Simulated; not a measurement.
# Geometry relaxation, with input and output: CH3BCl2O

System: CH3BCl2O.
Method: RKS PBE0-D4/def2-TZVP.

Figures and captions count atoms from 1; the log counts them from 0 in places.

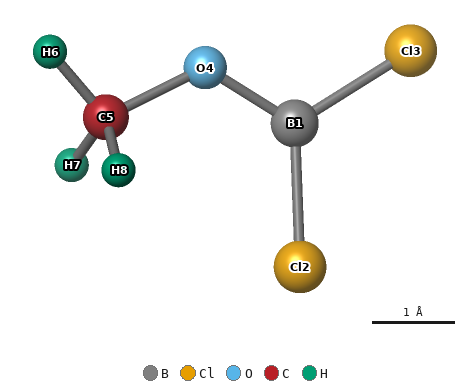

*The input geometry (ball-and-stick view, seen at a tilt; atoms are numbered from 1 in the order of the input).*

Bond lengths as drawn: B–Cl 1.75 to 1.76 Å, B–O 1.33 Å, C–H 1.09 Å and C–O 1.42 Å.

## Results in brief

- outcome: converged
- total energy: −28847.7928 eV
- mean-field energy: −28847.6328 eV
- dispersion energy: −0.1600 eV
- SCF solution under orbital rotations: stable
- largest force (length of the vector) at the end: 0.006 eV/Å
- dipole moment: 2.36 D
- hardware: 4 threads of Arm Neoverse V1, 23 GiB of memory available, shared host
- wall time: 25 s (CPU time 91 s)
- peak memory: 0.53 GiB

## The input
```yaml
crystal:
  periodic: [false, false, false]
  atoms:
    - {symbol: B, position_ang: [-0.594706, 1.097201, -0.392296]}
    - {symbol: Cl, position_ang: [-1.086198, 0.282469, -1.875093]}
    - {symbol: Cl, position_ang: [-1.583706, 2.397825, 0.236661]}
    - {symbol: O, position_ang: [0.510973, 0.763723, 0.272152]}
    - {symbol: C, position_ang: [1.383094, -0.282029, -0.127719]}
    - {symbol: H, position_ang: [2.226181, -0.273379, 0.560703]}
    - {symbol: H, position_ang: [0.873852, -1.245941, -0.071930]}
    - {symbol: H, position_ang: [1.738119, -0.123266, -1.147383]}
basis:
  gaussian: {orbitals: def2-TZVP}
hamiltonian: {xc: pbe0, dispersion: d4}
relax: {f_tol: 0.005, max_steps: 200}
```

Command:
```bash
dft run in.yaml --threads 4 --pin off --events-out ev --progress --plain --max-ram 9574MiB
```

## Log
```
Functional definition: PBE0
  name "PBE0"
  cite "Adamo & Barone, J. Chem. Phys. 110, 6158 (1999) doi:10.1063/1.478522"
  cite "Perdew, Burke & Ernzerhof, Phys. Rev. Lett. 77, 3865 (1996) doi:10.1103/PhysRevLett.77.3865"
  parent pbe
  parameter a = 0.25
  parameter kappa = 0.804
  parameter beta = 0.06672455060314922
  exchange = (1 - a)*pbe_x(kappa = kappa, mu = beta*pi^2/3) + a*exact_x
  correlation = pbe_c(beta = beta)
1168 factors; their error is unknown
mean field evaluation 1: about -28843.1595 eV, gradient 4.8e1 eV
mean field evaluation 2: about -28837.1367 eV, gradient 7.4e1 eV
mean field evaluation 4: about -28847.5408 eV, gradient 2.7e0 eV
mean field evaluation 8: about -28847.5576 eV, gradient 5.9e-2 eV
mean field evaluation 16: about -28847.6325 eV, gradient 3.7e-5 eV
mean field -28847.63248164 eV, -1060.1309400728 hartree, gradient 3.7e-5 eV, S^2 0.000000; 0 other end points of the search recorded, 0 dependent functions left out
the calculation of the forces begins
reference -28847.63251029 eV, -1060.1309411254 hartree; 28, 28 occupied and 157, 157 virtual orbitals, 1168 factors
relax step   1: F+E_penalty+E_count = -28847.79250735 eV  Δ(F+E_penalty+E_count) = +0.000e0 eV  max|allowed force component| = 1.822e-2 eV/Å  Δτ_max = 0.0000 Å  (27 SCF iters, accepted)
these checks for a lower state are left out or cut short: starts, cluster_reference, orbital_swaps, neighbouring_geometries, increment
1168 factors; their error is unknown
mean field -28847.63204377 eV, -1060.1309239812 hartree, gradient 1.5e-5 eV, S^2 0.000000; 0 other end points of the search recorded, 0 dependent functions left out
the calculation of the forces begins
reference -28847.63207241 eV, -1060.1309250337 hartree; 28, 28 occupied and 157, 157 virtual orbitals, 1168 factors
relax step   2: F+E_penalty+E_count = -28847.79206428 eV  Δ(F+E_penalty+E_count) = +4.431e-4 eV  max|allowed force component| = 6.842e-2 eV/Å  Δτ_max = 0.0137 Å  (30 SCF iters, rejected (line search))
these checks for a lower state are left out or cut short: starts, cluster_reference, orbital_swaps, neighbouring_geometries, increment
1168 factors; their error is unknown
mean field -28847.63255812 eV, -1060.1309428831 hartree, gradient 1.5e-5 eV, S^2 0.000000; 0 other end points of the search recorded, 0 dependent functions left out
the calculation of the forces begins
reference -28847.63258676 eV, -1060.1309439357 hartree; 28, 28 occupied and 157, 157 virtual orbitals, 1168 factors
relax step   3: F+E_penalty+E_count = -28847.79257971 eV  Δ(F+E_penalty+E_count) = -7.236e-5 eV  max|allowed force component| = 7.169e-3 eV/Å  Δτ_max = 0.0048 Å  (31 SCF iters, accepted)
these checks for a lower state are left out or cut short: starts, cluster_reference, orbital_swaps, neighbouring_geometries, increment
1168 factors; their error is unknown
mean field evaluation 32: about -28847.5553 eV, gradient 7.0e-1 eV
mean field -28847.63265214 eV, -1060.1309463386 hartree, gradient 1.5e-5 eV, S^2 0.000000; 0 other end points of the search recorded, 0 dependent functions left out
the calculation of the forces begins
reference -28847.63268078 eV, -1060.1309473910 hartree; 28, 28 occupied and 157, 157 virtual orbitals, 1168 factors
relax step   4: F+E_penalty+E_count = -28847.79268109 eV  Δ(F+E_penalty+E_count) = -1.014e-4 eV  max|allowed force component| = 8.572e-3 eV/Å  Δτ_max = 0.0144 Å  (30 SCF iters, accepted)
these checks for a lower state are left out or cut short: starts, cluster_reference, orbital_swaps, neighbouring_geometries, increment
1168 factors; their error is unknown
mean field -28847.58102510 eV, -1060.1290490796 hartree, gradient 2.0e-5 eV, S^2 0.000000; 0 other end points of the search recorded, 0 dependent functions left out
the calculation of the forces begins
reference -28847.58105387 eV, -1060.1290501369 hartree; 28, 28 occupied and 157, 157 virtual orbitals, 1168 factors
relax step   5: F+E_penalty+E_count = -28847.74094617 eV  Δ(F+E_penalty+E_count) = +5.173e-2 eV  max|allowed force component| = 1.988e0 eV/Å  Δτ_max = 0.0322 Å  (31 SCF iters, rejected (line search))
these checks for a lower state are left out or cut short: starts, cluster_reference, orbital_swaps, neighbouring_geometries, increment
1168 factors; their error is unknown
mean field -28847.63269612 eV, -1060.1309479548 hartree, gradient 1.5e-5 eV, S^2 0.000000; 0 other end points of the search recorded, 0 dependent functions left out
the calculation of the forces begins
reference -28847.63272476 eV, -1060.1309490071 hartree; 28, 28 occupied and 157, 157 virtual orbitals, 1168 factors
relax step   6: F+E_penalty+E_count = -28847.79272423 eV  Δ(F+E_penalty+E_count) = -4.314e-5 eV  max|allowed force component| = 1.551e-3 eV/Å  Δτ_max = 0.0106 Å  (31 SCF iters, accepted)
these checks for a lower state are left out or cut short: starts, cluster_reference, orbital_swaps, neighbouring_geometries, increment
1168 factors; their error is unknown
mean field -28847.63274588 eV, -1060.1309497832 hartree, gradient 1.5e-5 eV, S^2 0.000000; 0 other end points of the search recorded, 0 dependent functions left out
the calculation of the forces begins
reference -28847.63277451 eV, -1060.1309508354 hartree; 28, 28 occupied and 157, 157 virtual orbitals, 1168 factors
relax step   7: F+E_penalty+E_count = -28847.79277186 eV  Δ(F+E_penalty+E_count) = -4.763e-5 eV  max|allowed force component| = 1.297e-2 eV/Å  Δτ_max = 0.0333 Å  (30 SCF iters, accepted)
these checks for a lower state are left out or cut short: starts, cluster_reference, orbital_swaps, neighbouring_geometries, increment
1168 factors; their error is unknown
mean field evaluation 64: about -28847.6328 eV, gradient 3.0e-3 eV
mean field -28847.63275316 eV, -1060.1309500510 hartree, gradient 1.5e-5 eV, S^2 0.000000; 0 other end points of the search recorded, 0 dependent functions left out
the calculation of the forces begins
reference -28847.63278180 eV, -1060.1309511032 hartree; 28, 28 occupied and 157, 157 virtual orbitals, 1168 factors
relax step   8: F+E_penalty+E_count = -28847.79278125 eV  Δ(F+E_penalty+E_count) = -9.392e-6 eV  max|allowed force component| = 4.747e-3 eV/Å  Δτ_max = 0.0030 Å  (31 SCF iters, accepted)
```

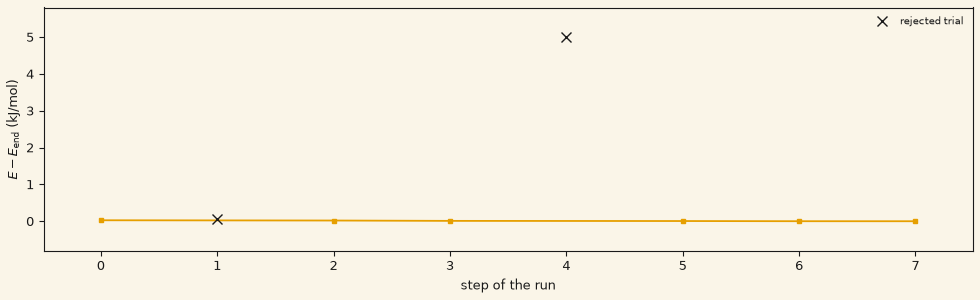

*Progress of the relaxation, step by step (the first geometry is step 0 here and step 1 in the log).*

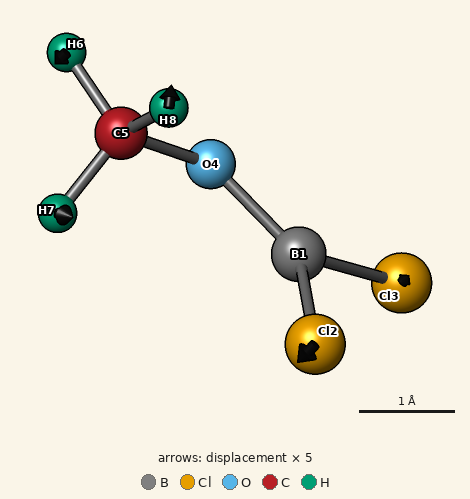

*The starting structure with the displacements as black arrows, magnified 5 times (ball-and-stick view, seen at a tilt). The two geometries are laid on each other by the best rigid fit.*

After 7 geometry steps the energy has fallen by 0.03 kJ/mol. The largest force component goes from 0.018 to 0.0047 eV/Å. The line search rejected the trial steps at points 1, 4 (counted from 0) and went back. The atom that moves furthest after the best rigid fit is Cl2 (0.060 Å). By element the largest moves are Cl 0.060 Å, H 0.052 Å, O 0.010 Å, C 0.007 Å, B 0.005 Å. (Atoms are counted from 1 in the order of the input.)

```
1168 factors; their error is unknown
mean field -28847.63275316 eV, -1060.1309500510 hartree, gradient 1.5e-5 eV, S^2 0.000000; 1 other end points of the search recorded, 0 dependent functions left out
the calculation of the forces begins
reference -28847.63278180 eV, -1060.1309511032 hartree; 28, 28 occupied and 157, 157 virtual orbitals, 1168 factors
Total energy: -28847.79280988 eV, -1060.1368320270 hartree
Atom 0 at    -0.597714     1.094338    -0.389459 Å, force    -0.002897    -0.000390    -0.002658 eV/Å
Atom 1 at    -1.117266     0.243224    -1.841826 Å, force     0.001531     0.003037     0.004709 eV/Å
Atom 2 at    -1.570875     2.414563     0.223299 Å, force     0.001651    -0.003394    -0.001355 eV/Å
Atom 3 at     0.515845     0.770349     0.266392 Å, force    -0.000300     0.001519    -0.000924 eV/Å
Atom 4 at     1.386858    -0.277359    -0.131697 Å, force     0.002865    -0.003968    -0.001006 eV/Å
Atom 5 at     2.206627    -0.298179     0.584247 Å, force    -0.003489    -0.000281    -0.003288 eV/Å
Atom 6 at     0.865777    -1.236482    -0.121901 Å, force     0.002093     0.004672    -0.000227 eV/Å
Atom 7 at     1.778358    -0.093850    -1.133960 Å, force    -0.001454    -0.001195     0.004747 eV/Å
Dipole moment:     0.372660    -0.319064    -0.022022 e Å
```

## Trajectory as extended XYZ (Å, eV, eV/Å), 8 frames, from step=1 to step=8
```
8
Properties=species:S:1:pos:R:3:forces:R:3 step=1 energy=-28847.79251
B    -0.5947    1.0972   -0.3923    0.0055   0.0163  -0.0131
Cl   -1.0862    0.2825   -1.8751   -0.0013  -0.0038   0.0118
Cl   -1.5837    2.3978    0.2367    0.0008  -0.0015   0.0006
O     0.5110    0.7637    0.2722   -0.0182  -0.0038   0.0047
C     1.3831   -0.2820   -0.1277    0.0060  -0.0040   0.0008
H     2.2262   -0.2734    0.5607   -0.0002  -0.0016  -0.0002
H     0.8739   -1.2459   -0.0719    0.0069  -0.0005  -0.0052
H     1.7381   -0.1233   -1.1474    0.0005  -0.0012   0.0006
8
Properties=species:S:1:pos:R:3:forces:R:3 step=2 energy=-28847.79206 accepted=F
B    -0.5904    1.1034   -0.3972   -0.0560  -0.0684   0.0531
Cl   -1.0936    0.2736   -1.8676    0.0183   0.0218  -0.0101
Cl   -1.5831    2.3990    0.2361    0.0180   0.0204  -0.0175
O     0.5103    0.7633    0.2723    0.0158   0.0253  -0.0238
C     1.3835   -0.2816   -0.1281    0.0039  -0.0008  -0.0001
H     2.2226   -0.2779    0.5653   -0.0010   0.0003  -0.0005
H     0.8734   -1.2455   -0.0811    0.0000   0.0017  -0.0026
H     1.7449   -0.1178   -1.1447    0.0010  -0.0004   0.0015
8
Properties=species:S:1:pos:R:3:forces:R:3 step=3 energy=-28847.79258
B    -0.5941    1.0984   -0.3932   -0.0072  -0.0034   0.0019
Cl   -1.0889    0.2795   -1.8725    0.0024   0.0017   0.0054
Cl   -1.5828    2.3993    0.2357    0.0041   0.0030  -0.0030
O     0.5103    0.7631    0.2725   -0.0067   0.0011  -0.0020
C     1.3833   -0.2819   -0.1278    0.0042  -0.0019   0.0006
H     2.2250   -0.2748    0.5623   -0.0005  -0.0006   0.0001
H     0.8743   -1.2461   -0.0756    0.0032   0.0001  -0.0036
H     1.7405   -0.1209   -1.1464    0.0005   0.0001   0.0005
8
Properties=species:S:1:pos:R:3:forces:R:3 step=4 energy=-28847.79268
B    -0.5958    1.0967   -0.3917   -0.0012  -0.0002  -0.0011
Cl   -1.0961    0.2700   -1.8645   -0.0014  -0.0009   0.0001
Cl   -1.5781    2.4051    0.2312   -0.0009   0.0018  -0.0002
O     0.5099    0.7630    0.2724    0.0040   0.0005   0.0024
C     1.3843   -0.2809   -0.1286   -0.0086   0.0008  -0.0024
H     2.2206   -0.2800    0.5678    0.0027  -0.0007   0.0026
H     0.8737   -1.2447   -0.0882    0.0019  -0.0023  -0.0005
H     1.7491   -0.1125   -1.1432    0.0035   0.0011  -0.0010
8
Properties=species:S:1:pos:R:3:forces:R:3 step=5 energy=-28847.74095 accepted=F
B    -0.6016    1.0985   -0.3950    0.3501   0.0256   0.3771
Cl   -1.1007    0.2649   -1.8622    0.0245   0.0293   0.0628
Cl   -1.5821    2.4130    0.2293    0.0805  -0.1085  -0.0616
O     0.5176    0.7690    0.2834   -0.8802   0.1839  -0.4741
C     1.3537   -0.2792   -0.1386    1.9880   0.1367   0.7093
H     2.2302   -0.2879    0.5722   -0.8802  -0.0165  -0.6726
H     0.8864   -1.2504   -0.0918   -0.4220  -0.2715  -0.0250
H     1.7641   -0.1113   -1.1421   -0.2607   0.0209   0.0840
8
Properties=species:S:1:pos:R:3:forces:R:3 step=6 energy=-28847.79272
B    -0.5963    1.0961   -0.3911   -0.0016   0.0002  -0.0011
Cl   -1.1017    0.2631   -1.8586   -0.0007  -0.0004   0.0009
Cl   -1.5762    2.4077    0.2291    0.0004   0.0000  -0.0004
O     0.5114    0.7649    0.2709    0.0006   0.0002   0.0007
C     1.3848   -0.2800   -0.1295    0.0005  -0.0005  -0.0004
H     2.2170   -0.2847    0.5721    0.0007  -0.0006   0.0008
H     0.8718   -1.2429   -0.0969   -0.0006   0.0006  -0.0008
H     1.7568   -0.1076   -1.1409    0.0007   0.0006   0.0003
8
Properties=species:S:1:pos:R:3:forces:R:3 step=7 energy=-28847.79277
B    -0.5979    1.0941   -0.3892   -0.0026  -0.0002  -0.0037
Cl   -1.1187    0.2413   -1.8402    0.0019   0.0044   0.0067
Cl   -1.5702    2.4156    0.2225    0.0024  -0.0052  -0.0017
O     0.5161    0.7706    0.2662   -0.0032   0.0019  -0.0024
C     1.3869   -0.2771   -0.1319    0.0111  -0.0097  -0.0013
H     2.2057   -0.2994    0.5855   -0.0099  -0.0005  -0.0096
H     0.8654   -1.2363   -0.1243    0.0054   0.0130  -0.0008
H     1.7804   -0.0922   -1.1335   -0.0052  -0.0036   0.0127
8
Properties=species:S:1:pos:R:3:forces:R:3 step=8 energy=-28847.79278
B    -0.5977    1.0943   -0.3895   -0.0029  -0.0004  -0.0027
Cl   -1.1173    0.2432   -1.8418    0.0015   0.0030   0.0047
Cl   -1.5709    2.4146    0.2233    0.0017  -0.0034  -0.0014
O     0.5158    0.7703    0.2664   -0.0003   0.0015  -0.0009
C     1.3869   -0.2774   -0.1317    0.0029  -0.0040  -0.0010
H     2.2066   -0.2982    0.5842   -0.0035  -0.0003  -0.0033
H     0.8658   -1.2365   -0.1219    0.0021   0.0047  -0.0002
H     1.7784   -0.0939   -1.1340   -0.0015  -0.0012   0.0047
```
